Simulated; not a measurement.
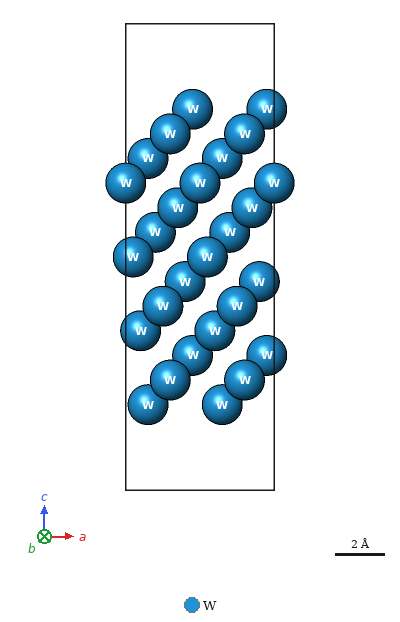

Figure 1. The input geometry (spheres-only view of the 2 × 1 repeat of the cell, with the vacuum cut short, along the b axis).

## Run report: W, single-point calculation

System: W (slab, 13 atoms in the cell).
Method: DFT PBE, scalar-relativistic, plane waves, PAW, no spin polarisation.

The structure derives from an entry of the Crystallography Open Database. Figures and captions count atoms from 1; the log counts them from 0 in places.

Input:
```yaml
crystal:
  lattice:
    - [3.1835553857, 0.0, 0.0]
    - [-1.5917776928, 5.033643038, 0.0]
    - [0.0, 0.0, 27.0807432913]
  atoms:
    - { symbol: W, position: [0.3, 0.6, 0.2769495623] }
    - { symbol: W, position: [0.6, 0.2, 0.3141246352] }
    - { symbol: W, position: [0.9, 0.8, 0.3512997082] }
    - { symbol: W, position: [0.2, 0.4, 0.3884747811] }
    - { symbol: W, position: [0.5, 0.0, 0.4256498541] }
    - { symbol: W, position: [0.8, 0.6, 0.462824927] }
    - { symbol: W, position: [0.1, 0.2, 0.5] }
    - { symbol: W, position: [0.4, 0.8, 0.537175073] }
    - { symbol: W, position: [0.7, 0.4, 0.5743501459] }
    - { symbol: W, position: [0.0, 0.0, 0.6115252189] }
    - { symbol: W, position: [0.3, 0.6, 0.6487002918] }
    - { symbol: W, position: [0.6, 0.2, 0.6858753648] }
    - { symbol: W, position: [0.9, 0.8, 0.7230504377] }
basis:
  ecutwfc: 420
kpoints:
  mp_grid: { grid: [11, 7, 1] }
hamiltonian:
  xc: pbe
scf:
  occupations: { method: gaussian, width: 0.1 }
output:
  forces: true
  stress: true
  eigenvalues: true
efield:
  axis: 3
  dipole_correction: true
```

Machine: 2 threads of AMD EPYC (Zen 3), 189 GiB of memory available, shared host.

Run as:
```bash
dft run input.yaml --threads 2 --pin off --max-ram 5120MiB --backend cpu --events-out ev --progress --plain --runs-dir out
```

Output:
```
Warning: crystal.symmetry: narrowed to the stabiliser of the k-point mesh — unitary ops 2 → 1; excluded 1 operation that carries a point of the 11×7×1 mesh (shift [0, 0, 0]) off the mesh (the run samples exactly the mesh kpoints.mp_grid names, as under crystal.symmetry.detect: false, and its converged state has the mesh's symmetry, not the crystal's; ε∞, the Born charges and the force constants of a linear response (`dielectric:` by the response, `phonons.method: dfpt`) are averaged over those of the crystal's operations that the state keeps within a tolerance, where `mesh_tensors`, `unaveraged_element` or `gamma_mean_max_change_ev_ang2` stands beside them; a row that `dielectric.field_direction` solves alone is averaged likewise, with nothing beside; a Γ-centred mesh of equal divisions is mapped onto itself by every operation and keeps the whole group, as does a half-shifted one under kpoints.further_shifts: images)
Engine: dft, x86_64-unknown-linux-gnu
Pseudopotentials: kind: paw
Pseudopotential: W, paw, valence charge 14, recommended cutoff 420 eV (normal), W.paw
Functional definition: PBE
  parameter kappa = 0.804
  parameter beta = 0.06672455060314922
  exchange = pbe_x(kappa = kappa, mu = beta*pi^2/3)
  correlation = pbe_c(beta = beta)
Crystal: 13 atoms, lattice volume = 433.966 Å³
Basis set: ecut = 420 eV, 8515 PW (Γ), exchange–correlation on 48×72×384 points (8 copies of the dense FFT grid, shifted against one another)
Bands: 110, of which v1, the nominal top of the filled ones, is band 91 counted from 1 (90 counted from 0)
Symmetry: 1 space group operations
k-points: 39 of 77 (time reversal used)
Non-local potential: W, projectors of the file, l = 0: 3, l = 1: 2, l = 2: 2, l = 3: 1
PAW form: soft (Blöchl's): semilocal exchange-correlation on the pseudo side does not see the compensation charge
PAW one-centre angular grid: W, 590 points (default); XC on 64 Gauss nodes
Initial density: superposition of atomic densities (neutral atoms: chi_scale 0, normalization atom), corrected by the library's trained network
Initial wavefunctions: pseudopotential atomic-orbital guess
Functional: x = pbe(κ = 0.804, μ = 0.2195149727645171), c = pbe(β = 0.06672455060314922)
SCF iter   1: F=—  HF=-134994.625609 eV  |F-HF|=—  |Δ(HF+E_count)|=         —  Δρ=3.76e-3  dr2=1.45e-1  ethr=1.77e-3  p=0.000 e·Å  D=2.98e-13 V/Å  ΔV_dip=-0.00 eV  dr2_dipole=7.33e-8  V_vac-E_F(+/−)=4.17/4.17 eV  ⟨swp⟩=8.6  Hψ=19608  notcnv=0
efield: sawtooth ramp at fractional position 0.9500 (placed from the atoms, in the widest stretch of the axis that holds none; the zero of the levels goes with the place), width 0.1000; the density the first Hamiltonian is built on has a dipole p = 0.000 e·Å; the dipole correction subtracts the counter field D = 2.98e-13 V/Å, which shifts the + side's vacuum level by -0.00 eV against the − side's; the planar-averaged density in the ramp window peaks in size at 3.0e-5 e/Å³
preconditioner: auto → LDOS  [metal: Δε(μ)=0.006 eV  Ē_g=4.546 eV  σ=0.100 eV  W_gap=0.03  n_scr=90 (ndim 8)  ℏωp=15.7 eV  f_vac=0.443  D(μ)=9.94/eV (n_scr^D=42)  β→1.0]
SCF iter   2: F=—  HF=-134994.628624 eV  |F-HF|=—  |Δ(HF+E_count)|=   3.02e-3  Δρ=2.15e-3  dr2=6.40e-2  ethr=7.98e-5  p=-0.000 e·Å  D=-2.64e-6 V/Å  ΔV_dip=0.00 eV  dr2_dipole=8.08e-8  V_vac-E_F(+/−)=4.10/4.10 eV  ⟨swp⟩=2.8  Hψ=7264  notcnv=0  defer=40
SCF iter   3: F=—  HF=-134994.621985 eV  |F-HF|=—  |Δ(HF+E_count)|=   6.64e-3  Δρ=6.21e-4  dr2=4.86e-3  ethr=3.52e-5  p=0.000 e·Å  D=2.46e-6 V/Å  ΔV_dip=-0.00 eV  dr2_dipole=1.34e-8  V_vac-E_F(+/−)=4.11/4.11 eV  ⟨swp⟩=2.0  Hψ=5435  notcnv=0  defer=40
SCF iter   4: F=—  HF=-134994.621722 eV  |F-HF|=—  |Δ(HF+E_count)|=   2.63e-4  Δρ=1.60e-4  dr2=2.52e-4  ethr=2.67e-6  p=0.000 e·Å  D=1.35e-6 V/Å  ΔV_dip=-0.00 eV  dr2_dipole=1.64e-8  V_vac-E_F(+/−)=4.10/4.10 eV  ⟨swp⟩=2.7  Hψ=6061  notcnv=0  defer=40
SCF iter   5: F=—  HF=-134994.621738 eV  |F-HF|=—  |Δ(HF+E_count)|=   1.61e-5  Δρ=5.30e-5  dr2=2.26e-5  ethr=1.38e-7  p=0.000 e·Å  D=5.54e-7 V/Å  ΔV_dip=-0.00 eV  dr2_dipole=8.79e-9  V_vac-E_F(+/−)=4.10/4.10 eV  ⟨swp⟩=2.8  Hψ=6022  notcnv=0  defer=40
SCF iter   6: F=—  HF=-134994.622345 eV  |F-HF|=—  |Δ(HF+E_count)|=   6.06e-4  Δρ=2.02e-5  dr2=3.42e-6  ethr=1.24e-8  p=0.000 e·Å  D=3.15e-7 V/Å  ΔV_dip=-0.00 eV  dr2_dipole=2.35e-9  V_vac-E_F(+/−)=4.10/4.10 eV  ⟨swp⟩=2.5  Hψ=5939  notcnv=0  defer=11
SCF iter   7: F=—  HF=-134994.622347 eV  |F-HF|=—  |Δ(HF+E_count)|=   2.12e-6  Δρ=6.17e-6  dr2=2.57e-7  ethr=1.88e-9  p=0.000 e·Å  D=1.96e-7 V/Å  ΔV_dip=-0.00 eV  dr2_dipole=6.81e-11  V_vac-E_F(+/−)=4.10/4.10 eV  ⟨swp⟩=2.3  Hψ=5630  notcnv=0  defer=11
SCF iter   8: F=-134994.622347 eV  HF=-134994.622347 eV  |F-HF|=3.96e-9  |Δ(HF+E_count)|=   2.37e-7  Δρ=2.10e-6  dr2=4.68e-8  ethr=5.49e-11  p=-0.000 e·Å  D=-1.41e-8 V/Å  ΔV_dip=0.00 eV  dr2_dipole=7.32e-12  V_vac-E_F(+/−)=4.10/4.10 eV  ⟨swp⟩=15.4  Hψ=22330  notcnv=0
SCF 1 converged in 8 iterations: F = -134994.622347 eV  dr2 = 4.68e-8
  greatest PAW one-centre occupation: 1.000 electrons in one spin orbital (limit 2), on the W atom at site 1 (counted from 0), in its partial waves of l = 0
```

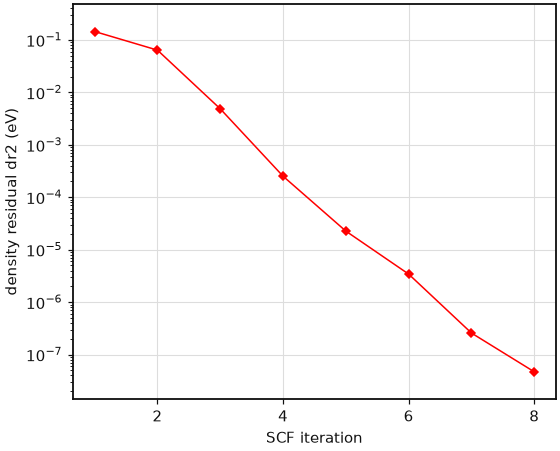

Figure 2. Convergence of the self-consistent field: density residual dr2 against the SCF iteration. The residual falls at every step.

```
SCF converged after 8 iterations
Free energy (F): -134994.622347 eV
Harris-Foulkes:  -134994.622347 eV  (|F-HF|=3.96e-9)
Internal energy: -134994.572771 eV  (E = F + TS)
E sigma→0 (E₀):  -134994.597559 eV
Entropy (-TS):   -0.049576 eV (-3.814 meV/atom)
Fermi energy:    8.649097 eV
Dipole field:    D = 0.000002 V/Å  (p = 0.000006 e·Å, saw-weighted, corrected)
Work function:   Φ+ = 4.1002 eV   Φ− = 4.1003 eV
Levels:          The Fermi level and band energies are counted from a zero that moves with the ramp; work functions are not
--- Per-component energies (eV) ---
  E_band       = -3572.581956
  E_kinetic    = 5818.019818
  E_local      = -232804.878264  (includes V_loc(G=0)·N_el)
  E_nonlocal   = 11.511628
  E_hartree    = 114054.466074
  E_xc         = -3454.235087
  E_vxc        = -3083.092328  (∫ρ·V_xc dr)
  E_paw        = -111311.223615  (= ΣΔE_a)
  E_vpaw       = -1623.091767  (= ΣTr[D̂ρ^β])
  E_aug_tail   = -0.000801  (compensation charges beyond the density's cutoff)
  E_efield     = 0.000000  (sawtooth field / dipole correction)
  E_vefield    = 0.000000  (∫n·V_field dr)
  E_ewald      = 92691.767478
  E_smearing   = -0.049576  (= −TS)
  E_closure    = 0.000000  (closes the sum)
  Σ components = -134994.622347   (vs F -134994.622347, Δ=0.00e0)
--- Forces (eV/Å), atoms counted from 1 ---
  atom   1  W     -0.00105884    -0.48018320     2.26927881
  atom   2  W      0.00123655     0.70160386    -0.53458987
  atom   3  W     -0.00279634    -0.02331043    -1.25084538
  atom   4  W      0.00663647    -0.07505062    -0.39610629
  atom   5  W     -0.00360570    -0.22621776    -0.01290952
  atom   6  W     -0.00213943    -0.01535401     0.05776806
  atom   7  W     -0.00000018     0.00001345    -0.00000273
  atom   8  W      0.00213966     0.01533386    -0.05776355
  atom   9  W      0.00360611     0.22622595     0.01290024
  atom  10  W     -0.00663672     0.07504673     0.39611811
  atom  11  W      0.00279600     0.02331812     1.25084474
  atom  12  W     -0.00123612    -0.70161200     0.53458616
  atom  13  W      0.00105878     0.48018557    -2.26928529
  max |Σ_I F_I| component: 6.50e-6 eV/Å
--- Stress (GPa, compression-positive) ---
       -5.253724       0.006320       0.000589
        0.006320      -5.016106       0.118399
        0.000589       0.118399      -3.555513
  P = ⅓ Tr σ = -4.6084 GPa (-46.084 kbar)
--- Band table (eV; the first three rows and the last of 39) ---
  k-point 0: bands = ["-65.4609", "-65.4384", "-65.4185", "-65.3968", "-65.3693", "-65.3405", "-65.3346", "-65.3173", "-65.3128", "-65.3062", "-65.2992", "-65.2820", "-65.2765", "-30.2811", "-30.1836", "-30.1039", "-30.0925", "-30.0483", "-29.9994", "-29.9761", "-29.8939", "-29.8268", "-29.7722", "-29.7624", "-29.7407", "-29.7276", "-29.6896", "-29.6635", "-29.6625", "-29.6072", "-29.5762", "-29.5699", "-29.5538", "-29.5354", "-29.4990", "-29.4913", "-29.4434", "-29.4432", "-29.4104", "-29.3442", "-29.3387", "-29.3112", "-29.2523", "-29.2332", "-29.2183", "-29.1736", "-29.1553", "-29.1494", "-29.1135", "-29.1123", "-29.1045", "-29.0940", "-0.5568", "0.3055", "1.5130", "2.7394", "2.7487", "3.3698", "3.6635", "3.9721", "4.0589", "4.0968", "4.2639", "4.5220", "4.5380", "4.7471", "4.7851", "5.2511", "5.3071", "5.4545", "5.9041", "6.0797", "6.2442", "6.4609", "6.8290", "6.9170", "6.9253", "7.2167", "7.2347", "7.2917", "7.4012", "7.4840", "7.4862", "7.5080", "7.5213", "7.7023", "7.7807", "8.1263", "8.2827", "8.3061", "8.4195", "8.6510", "8.6549", "8.8023", "8.9687", "8.9966", "9.1678", "9.2199", "9.2615", "9.3206", "9.3533", "9.4413", "9.5133", "9.6813", "9.8527", "9.9608", "10.0015", "10.3522", "10.4344", "10.5799"]
  k-point 1: bands = ["-65.4565", "-65.4348", "-65.4162", "-65.3956", "-65.3695", "-65.3438", "-65.3418", "-65.3222", "-65.3186", "-65.3142", "-65.2981", "-65.2752", "-65.2668", "-30.2513", "-30.1705", "-30.1476", "-30.0656", "-30.0165", "-30.0071", "-29.9533", "-29.8745", "-29.8529", "-29.8180", "-29.7821", "-29.7532", "-29.7431", "-29.6803", "-29.6483", "-29.6378", "-29.6297", "-29.5759", "-29.5573", "-29.5389", "-29.5302", "-29.5017", "-29.4642", "-29.4541", "-29.4337", "-29.4151", "-29.3509", "-29.3465", "-29.3046", "-29.2587", "-29.2421", "-29.2110", "-29.1837", "-29.1621", "-29.1524", "-29.1199", "-29.1194", "-29.1097", "-29.0940", "-0.3683", "0.4750", "1.6382", "2.7288", "2.7769", "3.3228", "3.4907", "3.7537", "3.8948", "3.9763", "4.0236", "4.1469", "4.4970", "4.6297", "4.8439", "5.2846", "5.5117", "5.5354", "5.9248", "6.1898", "6.3164", "6.3371", "6.6000", "6.6539", "6.9009", "7.1472", "7.2962", "7.4261", "7.4287", "7.4600", "7.4704", "7.6050", "7.6811", "7.7117", "8.0035", "8.1287", "8.2506", "8.2964", "8.4516", "8.4797", "8.4923", "8.7533", "8.9160", "9.0674", "9.1419", "9.1784", "9.3602", "9.3806", "9.6315", "9.6328", "9.8069", "9.8674", "9.9761", "10.1123", "10.2200", "10.4058", "10.4966", "10.6054"]
  k-point 2: bands = ["-65.4438", "-65.4251", "-65.4104", "-65.3931", "-65.3730", "-65.3561", "-65.3539", "-65.3334", "-65.3329", "-65.3196", "-65.2917", "-65.2653", "-65.2551", "-30.2171", "-30.1674", "-30.0984", "-30.0596", "-29.9978", "-29.9544", "-29.9166", "-29.8806", "-29.8721", "-29.8588", "-29.8105", "-29.7978", "-29.7716", "-29.6792", "-29.6779", "-29.6608", "-29.6328", "-29.5573", "-29.5507", "-29.5387", "-29.4962", "-29.4754", "-29.4524", "-29.4299", "-29.4207", "-29.3946", "-29.3768", "-29.3484", "-29.2866", "-29.2744", "-29.2671", "-29.2240", "-29.1985", "-29.1878", "-29.1639", "-29.1507", "-29.1208", "-29.1077", "-29.0900", "0.1735", "0.9586", "1.9817", "2.6023", "2.7481", "3.0769", "3.2394", "3.3916", "3.5117", "3.6025", "3.7749", "3.8880", "4.0674", "4.4411", "4.6800", "5.1134", "5.6516", "5.7705", "5.9224", "6.1053", "6.1192", "6.4719", "6.5218", "6.7773", "6.9312", "7.0708", "7.1002", "7.1172", "7.2878", "7.4317", "7.5106", "7.6531", "7.6892", "7.7697", "7.8690", "8.2139", "8.2562", "8.4664", "8.5599", "8.6373", "8.7387", "8.9166", "8.9184", "9.1472", "9.3442", "9.3802", "9.5098", "9.5442", "9.7066", "9.7965", "9.9334", "9.9560", "10.1733", "10.4045", "10.4980", "10.5634", "10.6498", "10.8310"]
  k-point 38: bands = ["-65.3847", "-65.3846", "-65.3722", "-65.3632", "-65.3556", "-65.3538", "-65.3283", "-65.3279", "-65.3275", "-65.3210", "-65.3187", "-65.3068", "-65.3067", "-30.2461", "-30.2256", "-30.1605", "-30.1459", "-30.1399", "-30.1282", "-30.0599", "-30.0508", "-29.9592", "-29.9318", "-29.8627", "-29.8238", "-29.7977", "-29.7129", "-29.6781", "-29.6582", "-29.6278", "-29.6029", "-29.5824", "-29.5763", "-29.5689", "-29.5363", "-29.5214", "-29.5075", "-29.4728", "-29.4652", "-29.4329", "-29.4043", "-29.3408", "-29.2941", "-29.2587", "-29.2381", "-29.2354", "-29.2253", "-29.1960", "-29.1906", "-29.1721", "-29.1575", "-29.1272", "2.8374", "3.0346", "3.0619", "3.2496", "3.4594", "3.5049", "3.7756", "3.8888", "4.1200", "4.4346", "4.6640", "4.9610", "5.2842", "5.3351", "5.3504", "5.4946", "5.5460", "5.6802", "5.7268", "5.7661", "5.8617", "6.0090", "6.0899", "6.2658", "6.3331", "6.4724", "6.6714", "6.7843", "6.8216", "7.0295", "7.1399", "7.1625", "7.3322", "7.4928", "7.7850", "7.8910", "8.1273", "8.3299", "8.7855", "9.0593", "9.3218", "9.5599", "9.6602", "9.9304", "10.0135", "10.1208", "10.2456", "10.3525", "10.4503", "10.5095", "10.6622", "10.8421", "10.9274", "11.0336", "11.2781", "11.3099", "11.6456", "11.6612"]
```

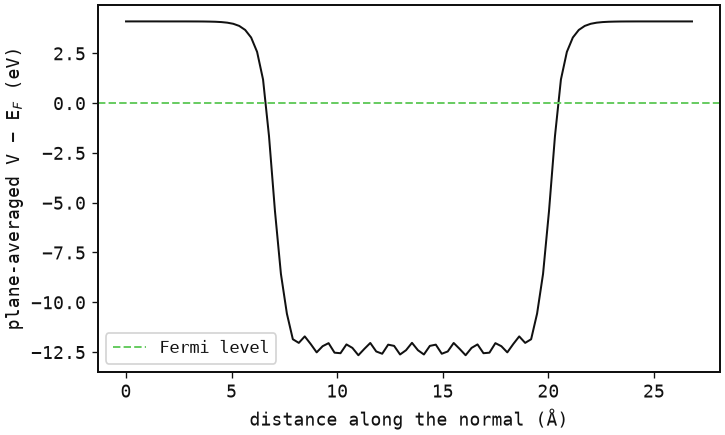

Figure 3. Plane average of the electrostatic potential energy of an electron across the cell, from the Fermi level. The vacuum level lies 4.10 eV above the Fermi level.

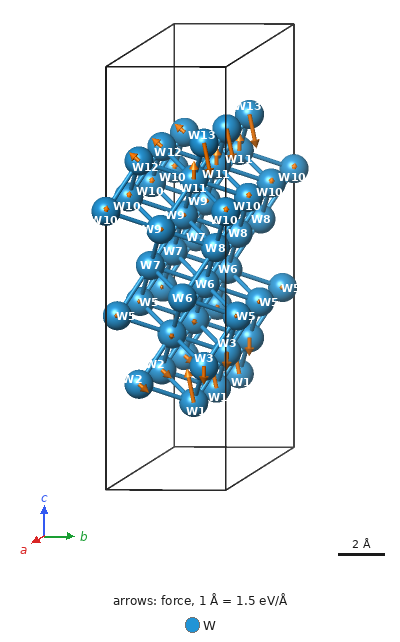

Figure 4. Forces on the atoms as orange arrows (ball-and-stick view of the 3 × 1 repeat of the cell, with the vacuum cut short, seen slightly off an axis; atoms are numbered from 1 in the order of the input); the smallest are left out. The largest act on W1, W13 (2.32 eV/Å); W3, W11 (1.25 eV/Å); W2, W12 (0.88 eV/Å). The geometry is not a stationary point of this energy.

Results in brief:

```json
{"quantity": "outcome", "value": "converged"}
{"quantity": "electrons treated", "value": "182"}
{"quantity": "free energy", "value": "−134994.6223 eV"}
{"quantity": "work function, top face", "value": "4.10 eV"}
{"quantity": "work function, bottom face", "value": "4.10 eV"}
{"quantity": "Fermi energy", "value": "8.649 eV"}
{"quantity": "gap on the k-point mesh", "value": "none (metallic)"}
{"quantity": "work function (upper face)", "value": "4.10 eV"}
{"quantity": "largest force (length of the vector)", "value": "2.320 eV/Å"}
{"quantity": "wall time", "value": "4 min (CPU time 6.8 min)"}
{"quantity": "peak memory", "value": "1.6 GiB"}
```

Notes:

The program warns: the k-point mesh lowers the symmetry that the run can use. Spin–orbit coupling is left out, which matters for W.
